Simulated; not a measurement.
Geometry relaxation, with input and output: HBr

HBr, computed with RKS PBE0-D4/def2-TZVP.

Figures and captions count atoms from 1; the log counts them from 0 in places.

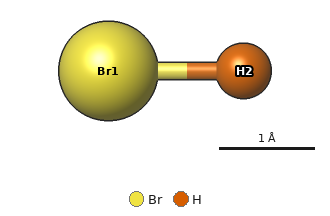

The input geometry (ball-and-stick view, seen on its broad side; atoms are numbered from 1 in the order of the input). Bond lengths as drawn: Br–H 1.42 Å.

Results in brief:

| quantity | value |
| --- | --- |
| outcome | converged |
| total energy | −70054.5783 eV |
| mean-field energy | −70054.5728 eV |
| dispersion energy | −0.0055 eV |
| SCF solution under orbital rotations | stable |
| largest force (length of the vector) at the end | 0.004 eV/Å |
| dipole moment | 0.95 D |
| hardware | 4 threads of Intel Xeon @ 2.70GHz, 180 GiB of memory available, shared host |
| wall time | 1.1 s (CPU time 2.6 s) |
| peak memory | 0.45 GiB |

Input:
```yaml
crystal:
  periodic: [false, false, false]
  atoms:
    - {symbol: Br, position_ang: [2.450816, -0.937713, -1.006914]}
    - {symbol: H, position_ang: [1.674411, -2.119978, -1.147706]}
basis:
  gaussian: {orbitals: def2-TZVP}
hamiltonian: {xc: pbe0, dispersion: d4}
relax: {f_tol: 0.005, max_steps: 200}
```

Launched with:
```bash
dft run in.yaml --threads 4 --pin off --events-out ev --progress --plain --max-ram 9574MiB
```

Output:
```
Functional definition: PBE0
  name "PBE0"
  cite "Adamo & Barone, J. Chem. Phys. 110, 6158 (1999) doi:10.1063/1.478522"
  cite "Perdew, Burke & Ernzerhof, Phys. Rev. Lett. 77, 3865 (1996) doi:10.1103/PhysRevLett.77.3865"
  parent pbe
  parameter a = 0.25
  parameter kappa = 0.804
  parameter beta = 0.06672455060314922
  exchange = (1 - a)*pbe_x(kappa = kappa, mu = beta*pi^2/3) + a*exact_x
  correlation = pbe_c(beta = beta)
457 factors; their error is unknown
mean field evaluation 1: about -70054.0305 eV, gradient 6.5e0 eV
mean field evaluation 2: about -70054.0967 eV, gradient 3.5e0 eV
mean field evaluation 4: about -70054.1314 eV, gradient 7.0e-2 eV
mean field evaluation 8: about -70054.5728 eV, gradient 8.0e-3 eV
mean field -70054.57277244 eV, -2574.4580646922 hartree, gradient 2.1e-5 eV, S^2 0.000000; 0 other end points of the search recorded, 0 dependent functions left out
the calculation of the forces begins
reference -70054.57278972 eV, -2574.4580653272 hartree; 18, 18 occupied and 36, 36 virtual orbitals, 457 factors
relax step   1: F+E_penalty+E_count = -70054.57829204 eV  Δ(F+E_penalty+E_count) = +0.000e0 eV  max|allowed force component| = 1.841e-2 eV/Å  Δτ_max = 0.0000 Å  (23 SCF iters, accepted)
these checks for a lower state are left out or cut short: starts, cluster_reference, orbital_swaps, neighbouring_geometries, increment
457 factors; their error is unknown
mean field evaluation 16: about -70054.1322 eV, gradient 1.2e-4 eV
mean field -70054.57278180 eV, -2574.4580650361 hartree, gradient 9.1e-6 eV, S^2 0.000000; 0 other end points of the search recorded, 0 dependent functions left out
the calculation of the forces begins
reference -70054.57279907 eV, -2574.4580656710 hartree; 18, 18 occupied and 36, 36 virtual orbitals, 457 factors
relax step   2: F+E_penalty+E_count = -70054.57830117 eV  Δ(F+E_penalty+E_count) = -9.126e-6 eV  max|allowed force component| = 3.347e-3 eV/Å  Δτ_max = 0.0003 Å  (29 SCF iters, accepted)
457 factors; their error is unknown
mean field evaluation 32: about -70054.1298 eV, gradient 1.6e0 eV
mean field -70054.57278180 eV, -2574.4580650361 hartree, gradient 9.1e-6 eV, S^2 0.000000; 1 other end points of the search recorded, 0 dependent functions left out
the calculation of the forces begins
reference -70054.57279907 eV, -2574.4580656710 hartree; 18, 18 occupied and 36, 36 virtual orbitals, 457 factors
Total energy: -70054.57831844 eV, -2574.4582685042 hartree
Atom 0 at     2.450626    -0.938003    -1.006949 Å, force    -0.002198    -0.003347    -0.000399 eV/Å
Atom 1 at     1.674601    -2.119688    -1.147671 Å, force     0.002198     0.003347     0.000399 eV/Å
Dipole moment:    -0.108348    -0.164986    -0.019648 e Å
```

Trajectory as extended XYZ (Å, eV, eV/Å), 2 frames, from step=1 to step=2:
```
2
Properties=species:S:1:pos:R:3:forces:R:3 step=1 energy=-70054.57829
Br    2.4508   -0.9377   -1.0069   -0.0121  -0.0184  -0.0022
H     1.6744   -2.1200   -1.1477    0.0121   0.0184   0.0022
2
Properties=species:S:1:pos:R:3:forces:R:3 step=2 energy=-70054.57830
Br    2.4506   -0.9380   -1.0069   -0.0022  -0.0033  -0.0004
H     1.6746   -2.1197   -1.1477    0.0022   0.0033   0.0004
```
